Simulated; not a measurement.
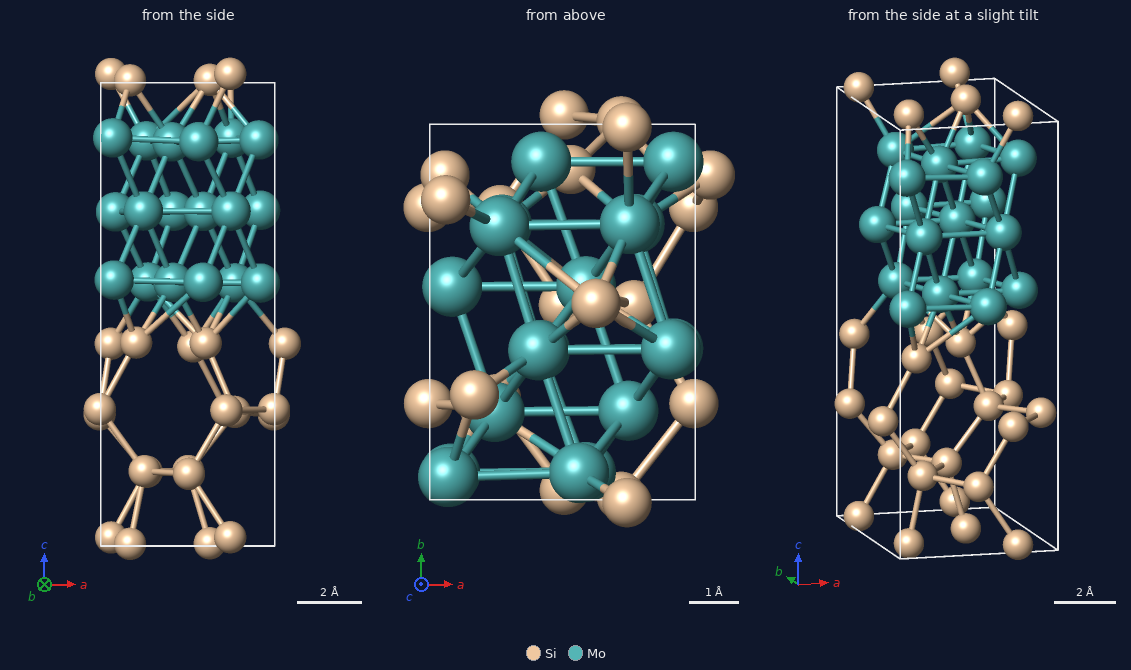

A ball-and-stick picture of a periodic stack of two materials, seen from the side, from above and from the side at a slight tilt; the box is the simulation cell in a reduced setting, and 1×1 cells are drawn in the plane (a layer on the cell's face shows at both ends).

**What are the two materials, and along which planes are they stacked?**

Si (1 1 0) (Fd-3m, 16 atoms) and Mo (1 1 0) (Im-3m, 18 atoms).

**Give the in-plane cell and the period of the stack.**

The in-plane vectors are 5.47 and 7.74 Å long, those of Si, to which Mo is strained; the stack repeats after 14.6 Å.

The atoms and the stacking vector were relaxed with DFT PBE, scalar-relativistic, plane waves, PAW, the in-plane cell held. The two parents, named as they started, are listed structures, not always the stable forms, and thin layers can change their stacking on relaxation.

Time and hardware: the PBE cell relaxation behind this (34 atoms in its input) took 27 min (wall time) on 4 threads of AMD EPYC 9R45 (Zen 5), with a peak memory of 4.8 GiB. The host was shared, and the program was a development build.
